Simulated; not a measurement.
# The false plateau in GW convergence: Ta2O5 (P2/m)

Wanted: the G0W0 gap of Ta2O5 (P2/m) over a grid of bands and cutoffs.

Method: G0W0 on LDA, plane waves, PAW; PAW set soft_1.

### Step 1. The structure

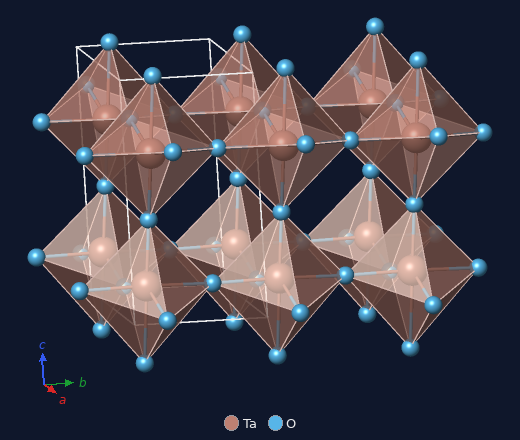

Start, viewed slightly off an axis; tantalum pink, oxygen blue. 2×2×1 cells are drawn. Some periodic images of atoms are drawn too.

The cell and positions are those that the Materials Project relaxed with its own functionals (PBE, PBE+U or r2SCAN), kept fixed. Spin-orbit coupling is left out unless a step names it.

### Step 2. 77 empty bands, screening to 50 eV

G0W0 replaces the xc potential by the self-energy, built once from these orbitals. Only a window of levels is corrected, while the sums run over the empty bands that the input names. This step takes PAW set soft_1 files.

input.yaml

```yaml
crystal:
  lattice:
    - [3.8414080139, 0.0, 0.0]
    - [0.0, 3.86271575, 0.0]
    - [-1.8189421445, 0.0, 6.5289594201]
  atoms:
    - { symbol: Ta, position: [0.64953073, 0.0, 0.79131453] }
    - { symbol: Ta, position: [0.35046927, 0.0, 0.20868547] }
    - { symbol: O, position: [0.6621243, 0.5, 0.79832929] }
    - { symbol: O, position: [0.3378757, 0.5, 0.20167071] }
    - { symbol: O, position: [0.18976057, 0.0, 0.87062125] }
    - { symbol: O, position: [0.81023943, 0.0, 0.12937875] }
    - { symbol: O, position: [0.5, 0.0, 0.5] }
kpoints:
  mp_grid: { grid: [4, 4, 2] }
hamiltonian:
  xc: lda
  pseudopotentials: { kind: paw, paw: { folder: soft_1 }, xc_functional: pbe }
scf:
  occupations: { method: fixed }
gw:
  n_empty_bands: 77
  ecut_chi: 50
  qp_bands: [v2, c2]
  qp_kpoints: band_edges
  screening: { model: contour_deformation }
```

Launch:

```
$ dft run input.yaml --threads 2 --pin off --max-ram 92160MiB --backend cuda --events-out ev --progress --plain --runs-dir out --devices 1 --max-vram 13GiB
```

Numbers of over 12 decimals in the logs are rounded to 6 here.

Output:

```text
GPUs: using 1 of 1 available (devices: 1).
Engine: dft, x86_64-unknown-linux-gnu
Pseudopotentials: kind: paw
Pseudopotential: Ta, paw, valence charge 13, recommended cutoff 420 eV (normal), soft_1/Ta.paw
Pseudopotential: O, paw, valence charge 6, recommended cutoff 420 eV (normal), soft_1/O.paw
Functional definition: SPW92
  exchange = slater_x
  correlation = pw_c
device memory: the entry about to start is reckoned to put 1.0 GiB on a device that reports 47.6 GiB free (of which the cap on the GPU budget leaves the run 13.0 GiB)
GPU FFT provider: cuFFT
GPU libraries: cuBLAS 13.8.2, cuFFT 12.4.0, cuSOLVER 12.3.4
Crystal: 7 atoms, lattice volume = 96.878 Å³
Basis set: ecut = 420 eV, 1913 PW (Γ)
Bands: 35, of which v1, the nominal top of the filled ones, is band 28 counted from 1 (27 counted from 0)
Symmetry: 4 space group operations
Space group: P2/m (ITA 10), of the structure as read, at distance tolerance 4.6e-5 Å
k-points: 18 of 32
Non-local potential: Ta, projectors of the file, l = 0: 3, l = 1: 2, l = 2: 2, l = 3: 1
Non-local potential: O, projectors of the file, l = 0: 2, l = 1: 2, l = 2: 1
PAW form: soft (Blöchl's): semilocal exchange-correlation on the pseudo side does not see the compensation charge
PAW frozen core: Ta, regenerated for the run's functional, and the local potential with it (the file was generated under x = pbe(κ = 0.804, μ = 0.219515), c = pbe(β = 0.066725))
PAW frozen core: O, regenerated for the run's functional, and the local potential with it (the file was generated under x = pbe(κ = 0.804, μ = 0.219515), c = pbe(β = 0.066725))
PAW one-centre angular grid: Ta, 590 points (default); XC on 64 Gauss nodes
PAW one-centre angular grid: O, 110 points (default); XC on 64 Gauss nodes
Initial density: superposition of atomic densities (chi_scale 0.1, normalization cell, long waves kept (reshape's long-wave potential 0.02 eV rms))
Initial wavefunctions: pseudopotential atomic-orbital guess
GPU buffer pool allocated for 34992 grid points (all kernels)
GPU transforms: local potential and band sums: pruned to the plane-wave sphere, on 25×25×45
Functional: x = slater, c = lda
SCF iter   1: F=—  HF=-22151.318964 eV  |F-HF|=—  |Δ(HF+E_count)|=         —  Δρ=6.33e-2  dr2=3.45e0  ethr=3.10e-3  ⟨swp⟩=3.7  Hψ=2229  notcnv=0  defer=64
preconditioner: auto → Resta (q_TF=auto, 2.490 Å⁻¹)  ε∞=5.2  [insulator: Δε(μ)=2.581 eV  Ē_g=11.633 eV  n_scr=26 (ndim 8)  ℏωp=23.9 eV  f_vac=0.085  ε∞_Penn≈5.2]
SCF iter   2: F=—  HF=-22150.678916 eV  |F-HF|=—  |Δ(HF+E_count)|=   6.40e-1  Δρ=3.35e-2  dr2=7.40e-1  ethr=3.10e-3  ⟨swp⟩=2.0  Hψ=1117  notcnv=0  defer=59
SCF iter   3: F=—  HF=-22150.522545 eV  |F-HF|=—  |Δ(HF+E_count)|=   1.56e-1  Δρ=1.49e-2  dr2=2.51e-1  ethr=1.32e-3  ⟨swp⟩=2.1  Hψ=902  notcnv=0  defer=83
SCF iter   4: F=—  HF=-22150.458598 eV  |F-HF|=—  |Δ(HF+E_count)|=   6.39e-2  Δρ=4.00e-3  dr2=1.91e-2  ethr=4.49e-4  ⟨swp⟩=2.1  Hψ=1001  notcnv=0  defer=90
SCF iter   5: F=—  HF=-22150.459642 eV  |F-HF|=—  |Δ(HF+E_count)|=   1.04e-3  Δρ=3.31e-3  dr2=1.00e-2  ethr=3.40e-5  ⟨swp⟩=2.0  Hψ=1052  notcnv=0  defer=90
SCF iter   6: F=—  HF=-22150.458808 eV  |F-HF|=—  |Δ(HF+E_count)|=   8.35e-4  Δρ=6.09e-4  dr2=5.58e-4  ethr=1.79e-5  ⟨swp⟩=2.0  Hψ=974  notcnv=0  defer=90
SCF iter   7: F=—  HF=-22150.459239 eV  |F-HF|=—  |Δ(HF+E_count)|=   4.31e-4  Δρ=1.27e-4  dr2=1.96e-5  ethr=9.96e-7  ⟨swp⟩=2.0  Hψ=835  notcnv=0  defer=44
SCF iter   8: F=—  HF=-22150.459270 eV  |F-HF|=—  |Δ(HF+E_count)|=   3.10e-5  Δρ=7.69e-5  dr2=4.99e-6  ethr=3.50e-8  ⟨swp⟩=2.0  Hψ=914  notcnv=0  defer=28
SCF iter   9: F=—  HF=-22150.459271 eV  |F-HF|=—  |Δ(HF+E_count)|=   8.14e-7  Δρ=5.22e-5  dr2=2.35e-6  ethr=8.92e-9  ⟨swp⟩=2.0  Hψ=951  notcnv=0  defer=28
SCF iter  10: F=—  HF=-22150.459271 eV  |F-HF|=—  |Δ(HF+E_count)|=   4.93e-8  Δρ=2.21e-5  dr2=4.26e-7  ethr=4.20e-9  ⟨swp⟩=2.0  Hψ=735  notcnv=0  defer=28
[...]
[... further progress lines ...]
device memory: the entry about to start is reckoned to put 0.4 GiB on a device that reports 37.0 GiB free (of which the cap on the GPU budget leaves the run 13.0 GiB)
NSCF: frozen V_eff on 1 k-points
device memory: the entry about to start is reckoned to put 0.4 GiB on a device that reports 37.0 GiB free (of which the cap on the GPU budget leaves the run 13.0 GiB)
NSCF: frozen V_eff on 1 k-points
SCF converged after 11 iterations
Free energy (F): -22150.459271 eV
Harris-Foulkes:  -22150.459271 eV  (|F-HF|=1.50e-8)
Internal energy: -22150.459271 eV  (E = F + TS)
E sigma→0 (E₀):  -22150.459271 eV
Fermi energy:    6.653993 eV
--- Per-component energies (eV) ---
  E_band       = -569.278123
  E_kinetic    = 1608.360761
  E_local      = -4417.567659  (includes V_loc(G=0)·N_el)
  E_nonlocal   = 264.581273
  E_hartree    = 1662.831609
  E_xc         = -982.040109
  E_vxc        = -911.709349  (∫ρ·V_xc dr)
  E_paw        = -16875.600497  (= ΣΔE_a)
  E_vpaw       = -438.608796  (= ΣTr[D̂ρ^β])
  E_aug_tail   = 0.004222  (compensation charges beyond the density's cutoff)
  E_ewald      = -3412.031471
  E_core_change = 1.002601  (= ΣΔE_core)
  E_smearing   = -0.000000  (= −TS)
  E_closure    = -0.000000  (closes the sum)
  Σ components = -22150.459271   (vs F -22150.459271, Δ=0.00e0)
--- Band table (eV; the first three rows and the last of 18) ---
  k-point 0: bands = [... 24 lower, 5.7027, 5.8061, 6.0064, 6.0231, 8.8009, 9.1958, 9.3494, 10.8723, ... 3 higher]
  k-point 1: bands = [... 24 lower, 5.7068, 5.7485, 5.8399, 5.8403, 8.7603, 9.2407, 9.3234, 10.7121, ... 3 higher]
  k-point 2: bands = [... 24 lower, 4.7095, 5.1459, 5.2377, 5.9826, 10.4151, 10.8179, 10.8907, 10.9877, ... 3 higher]
  k-point 17: bands = [... 24 lower, 4.6448, 5.9312, 6.5287, 6.6540, 9.7217, 11.5962, 12.1426, 12.7537, ... 3 higher]
--- G₀W₀: contour deformation, 6 samples at zero and on the imaginary axis and 1 off it, 32 q-points, 77 empty bands' worth ---
  eigenvalues of the whole cell's RPA ε∞ on this k-mesh (on a slab, of 1 + 4πα/V) = 4.8644, 5.0174, 7.6225; static W/v taken at q = 0 is 0.174642
  gw.qp_kpoints: band_edges: 12 of 18 stored k-points solved, in 1 pass; an edge of the gap read off the rows below is read off those points alone
    valence top: of the k-points left out ik 15 came nearest to being solved in a further pass, in band 27 (counted from 1, as in the quasiparticle table): it holds the edge there only if its correction is more favourable than any solved in that band by at least 0.573 eV; those differ by 0.168 eV
    conduction bottom: of the k-points left out ik 15 came nearest to being solved in a further pass, in band 29 (counted from 1, as in the quasiparticle table): it holds the edge there only if its correction is more favourable than any solved in that band by at least 0.922 eV; those differ by 0.122 eV
    ik  band        ε_KS         Σx   Σc(E_QP)       V_xc       Z   E_QP_lin       E_QP  E_QP is
     0    27      6.0064   -27.6995     4.9971   -22.6878  0.7510     5.9917     5.9917  root
     0    28      6.0231   -25.4893     4.7412   -20.7416  0.7357     6.0165     6.0165  root
     0    29      8.8009   -13.1697    -4.1263   -18.8464  0.7996    10.3878    10.3512  root
     0    30      9.1958   -13.3864    -4.3178   -19.3027  0.7954    10.8367    10.7943  root
     1    27      5.8399   -27.6562     4.9331   -22.7075  0.7520     5.8242     5.8242  root
     1    28      5.8403   -24.9707     4.7262   -20.1970  0.7313     5.7927     5.7927  root
     1    29      8.7603   -13.1103    -4.1114   -18.7651  0.8002    10.3396    10.3037  root
     1    30      9.2407   -13.4450    -4.3420   -19.3942  0.7948    10.8914    10.8480  root
     4    27      4.9673   -25.2256     5.2575   -19.8019  0.7268     4.8005     4.8011  root
     4    28      6.3300   -25.9531     5.0114   -20.8978  0.7370     6.2861     6.2861  root
     4    29     10.8833   -14.1466    -4.6249   -20.3976  0.7710    12.5703    12.5095  root
     4    30     12.0541   -15.6275    -4.6782   -21.9960  0.7442    13.8250    13.7444  root
     5    27      5.2907   -24.8826     5.0339   -19.7033  0.7303     5.1448     5.1453  root
     5    28      6.3085   -25.9622     4.9528   -20.9791  0.7360     6.2782     6.2782  root
[...]
16    30     11.5379   -15.0600    -4.9844   -21.8150  0.7542    13.3897    13.3084  root
    17    27      6.5287   -26.1649     5.0213   -21.1444  0.7396     6.5295     6.5295  root
    17    28      6.6540   -26.3653     5.0311   -21.3515  0.7397     6.6712     6.6712  root
    17    29      9.7217   -13.5156    -4.5843   -19.7630  0.7860    11.4387    11.3848  root
    17    30     11.5962   -15.1255    -4.9997   -21.8967  0.7529    13.4488    13.3677  root
```

Wall time 16 s (1 × NVIDIA H100 80GB HBM3 (shared by 6 runs) with 2 threads of AMD EPYC 7R13 (Zen 3), shared host); peak memory 1.1 GiB.

Reading the cycles: dr2 is the Hartree energy of the density residual (eV), the measure of convergence; HF is the Harris–Foulkes estimate of the energy, which meets the free energy F at convergence.

This step gave:

```
bands summed                                 : 105
RPA ε∞ on this mesh (eigenvalues)            : 4.864, 5.017, 7.622
plane waves in the screening matrix          : 69
q-points in the mesh                         : 32
G0W0 gap on the mesh                         : 3.632 eV
k of the valence top                         : -0.5, -0.5, -0.5
k of the conduction bottom                   : 0, 0, -0.5
starting gap on the mesh                     : 2.106 eV
Z at the valence top                         : 0.7397
Z at the conduction bottom                   : 0.8002
least direct G0W0 gap on the computed points : 4.335 eV
```

The gap on the mesh goes from 2.11 eV to 3.63 eV, a correction of +1.53 eV. Between the two edge states, bare exchange in place of the xc potential would open the gap by 10.67 eV, and correlation takes back 9.14 eV.

### Step 3. 404 empty bands, screening to 50 eV

input.yaml: that of step 2 with these lines changed.

```diff
@@ -21,3 +21,3 @@
 gw:
-  n_empty_bands: 77
+  n_empty_bands: 404
   ecut_chi: 50
```

Output:

```text
GPUs: using 1 of 1 available (devices: 1).
[...]
GPU FFT provider: cuFFT
GPU libraries: cuBLAS 13.8.2, cuFFT 12.4.0, cuSOLVER 12.3.4
Crystal: 7 atoms, lattice volume = 96.878 Å³
Basis set: ecut = 420 eV, 1913 PW (Γ)
Bands: 35, of which v1, the nominal top of the filled ones, is band 28 counted from 1 (27 counted from 0)
Symmetry: 4 space group operations
[...]
k-points: 18 of 32
[...]
1    30      9.2407   -13.4450    -4.7045   -19.3942  0.7941    10.5090    10.4854  root
[...]
17    27      6.5287   -26.1649     4.8066   -21.1444  0.7397     6.3140     6.3148  root
    17    28      6.6540   -26.3653     4.8152   -21.3515  0.7398     6.4546     6.4553  root
    17    29      9.7217   -13.5156    -4.9365   -19.7630  0.7851    11.0630    11.0326  root
    17    30     11.5962   -15.1255    -5.3518   -21.8967  0.7527    13.0644    13.0156  root
[key lines of the parts left out:]
SCF converged after 11 iterations
Free energy (F): -22150.459271 eV
Fermi energy:    6.653993 eV
```

Elapsed: 22 s, on 1 × NVIDIA H100 80GB HBM3 (shared by 6 runs) with 2 threads; peak memory 1.5 GiB; 24 s of CPU time.

This step gave:

```
bands summed                                 : 432
RPA ε∞ on this mesh (eigenvalues)            : 4.873, 5.025, 7.632
plane waves in the screening matrix          : 69
G0W0 gap on the mesh                         : 3.491 eV
k of the valence top                         : -0.5, -0.5, -0.5
k of the conduction bottom                   : 0, 0, -0.5
starting gap on the mesh                     : 2.106 eV
least direct G0W0 gap on the computed points : 4.186 eV
```

Against the run with 4×4×2 mesh, 77 empty bands, screening to 50 eV, PAW set soft_1 files, the gap moves by −0.14 eV.

### Step 4. 219 empty bands, screening to 100 eV

Bands and screening cutoff are moved together, since each hides the error of the other.

input.yaml: that of step 3 with these lines changed.

```diff
@@ -21,4 +21,4 @@
 gw:
-  n_empty_bands: 404
-  ecut_chi: 50
+  n_empty_bands: 219
+  ecut_chi: 100
   qp_bands: [v2, c2]
```

Output:

```text
GPUs: using 1 of 1 available (devices: 1).
[...]
GPU FFT provider: cuFFT
GPU libraries: cuBLAS 13.8.2, cuFFT 12.4.0, cuSOLVER 12.3.4
Crystal: 7 atoms, lattice volume = 96.878 Å³
Basis set: ecut = 420 eV, 1913 PW (Γ)
Bands: 35, of which v1, the nominal top of the filled ones, is band 28 counted from 1 (27 counted from 0)
Symmetry: 4 space group operations
[...]
k-points: 18 of 32
[...]
1    30      9.2407   -13.4450    -4.7043   -19.3942  0.7893    10.5099    10.4856  root
[...]
17    27      6.5287   -26.1649     4.8220   -21.1444  0.7297     6.3295     6.3302  root
    17    28      6.6540   -26.3653     4.8292   -21.3515  0.7296     6.4688     6.4694  root
    17    29      9.7217   -13.5156    -4.9232   -19.7630  0.7804    11.0777    11.0459  root
    17    30     11.5962   -15.1255    -5.3461   -21.8967  0.7449    13.0681    13.0213  root
[key lines of the parts left out:]
SCF converged after 11 iterations
Free energy (F): -22150.459271 eV
Fermi energy:    6.653993 eV
```

The job ended after 18 s (1 × NVIDIA H100 80GB HBM3 (shared by 6 runs) with 2 threads; peak memory 1.3 GiB; 27 s of CPU time).

The G0W0 gap on the mesh is 3.483 eV.

### Step 5. 1143 empty bands, screening to 100 eV

input.yaml: that of step 4 with these lines changed.

```diff
@@ -21,3 +21,3 @@
 gw:
-  n_empty_bands: 219
+  n_empty_bands: 1143
   ecut_chi: 100
```

Output:

```text
GPUs: using 1 of 1 available (devices: 1).
[...]
GPU FFT provider: cuFFT
GPU libraries: cuBLAS 13.8.2, cuFFT 12.4.0, cuSOLVER 12.3.4
Crystal: 7 atoms, lattice volume = 96.878 Å³
Basis set: ecut = 420 eV, 1913 PW (Γ)
Bands: 35, of which v1, the nominal top of the filled ones, is band 28 counted from 1 (27 counted from 0)
Symmetry: 4 space group operations
[...]
k-points: 18 of 32
[...]
1    30      9.2407   -13.4450    -4.8896   -19.3942  0.7888    10.3171    10.3003  root
[...]
17    27      6.5287   -26.1649     4.6658   -21.1444  0.7296     6.1718     6.1740  root
    17    28      6.6540   -26.3653     4.6714   -21.3515  0.7295     6.3095     6.3115  root
    17    29      9.7217   -13.5156    -5.1078   -19.7630  0.7799    10.8838    10.8613  root
    17    30     11.5962   -15.1255    -5.5397   -21.8967  0.7449    12.8618    12.8277  root
[key lines of the parts left out:]
SCF converged after 11 iterations
Free energy (F): -22150.459271 eV
Fermi energy:    6.653993 eV
```

The job ended after 69 s (1 × NVIDIA H100 80GB HBM3 (shared by 6 runs) with 2 threads; peak memory 2.9 GiB).

The G0W0 gap on the mesh is 3.459 eV.

### Step 6. 77 empty bands, screening to 150 eV

input.yaml: that of step 5 with these lines changed.

```diff
@@ -21,4 +21,4 @@
 gw:
-  n_empty_bands: 1143
-  ecut_chi: 100
+  n_empty_bands: 77
+  ecut_chi: 150
   qp_bands: [v2, c2]
```

Output:

```text
GPUs: using 1 of 1 available (devices: 1).
[...]
GPU FFT provider: cuFFT
GPU libraries: cuBLAS 13.8.2, cuFFT 12.4.0, cuSOLVER 12.3.4
Crystal: 7 atoms, lattice volume = 96.878 Å³
Basis set: ecut = 420 eV, 1913 PW (Γ)
Bands: 35, of which v1, the nominal top of the filled ones, is band 28 counted from 1 (27 counted from 0)
Symmetry: 4 space group operations
[...]
k-points: 18 of 32
[...]
1    30      9.2407   -13.4450    -4.2719   -19.3942  0.7895    10.9678    10.9180  root
[...]
17    27      6.5287   -26.1649     5.1636   -21.1444  0.7258     6.6714     6.6717  root
    17    28      6.6540   -26.3653     5.1732   -21.3515  0.7257     6.8129     6.8133  root
    17    29      9.7217   -13.5156    -4.5106   -19.7630  0.7809    11.5198    11.4585  root
    17    30     11.5962   -15.1255    -4.9481   -21.8967  0.7440    13.5086    13.4193  root
[key lines of the parts left out:]
SCF converged after 11 iterations
Free energy (F): -22150.459271 eV
Fermi energy:    6.653993 eV
```

Run time: 9.9 s. Hardware: 1 × NVIDIA H100 80GB HBM3 (shared by 6 runs) with 2 threads; peak memory 1.5 GiB; 14 s of CPU time.

The G0W0 gap on the mesh is 3.568 eV.

### Step 7. 404 empty bands, screening to 150 eV

input.yaml: that of step 6 with these lines changed.

```diff
@@ -21,3 +21,3 @@
 gw:
-  n_empty_bands: 77
+  n_empty_bands: 404
   ecut_chi: 150
```

Output:

```text
GPUs: using 1 of 1 available (devices: 1).
[...]
GPU FFT provider: cuFFT
GPU libraries: cuBLAS 13.8.2, cuFFT 12.4.0, cuSOLVER 12.3.4
Crystal: 7 atoms, lattice volume = 96.878 Å³
Basis set: ecut = 420 eV, 1913 PW (Γ)
Bands: 35, of which v1, the nominal top of the filled ones, is band 28 counted from 1 (27 counted from 0)
Symmetry: 4 space group operations
[...]
k-points: 18 of 32
[...]
1    30      9.2407   -13.4450    -4.8490   -19.3942  0.7872    10.3594    10.3409  root
[...]
17    27      6.5287   -26.1649     4.6368   -21.1444  0.7252     6.1423     6.1450  root
    17    28      6.6540   -26.3653     4.6407   -21.3515  0.7251     6.2784     6.2808  root
    17    29      9.7217   -13.5156    -5.0737   -19.7630  0.7786    10.9195    10.8954  root
    17    30     11.5962   -15.1255    -5.5265   -21.8967  0.7427    12.8772    12.8409  root
[key lines of the parts left out:]
SCF converged after 11 iterations
Free energy (F): -22150.459271 eV
Fermi energy:    6.653993 eV
```

It took 31 s on 1 × NVIDIA H100 80GB HBM3 (shared by 6 runs) with 2 threads; peak memory 1.7 GiB.

The G0W0 gap on the mesh is 3.532 eV.

[end of part 1 of 2]

[Paths, hosts, dates, memory and timing lines, banners, echoed tables and standing remarks are left out of the program output.]

[Logs are printed without paths, hosts, clocks, repeated set-up lines and the standing remarks that a program may print on its own settings, such as how far it seeks lower states.]

[Runs of the session that timed out or met a known fault of the program may be left out.]

[Cells called generated may have been cut or substituted from an entry of the Crystallography Open Database or the Materials Project.]

[Hosts, paths, dates, database ids (printed as entryN), source tags and the programs' standing remarks are cut or masked in the printed files.]
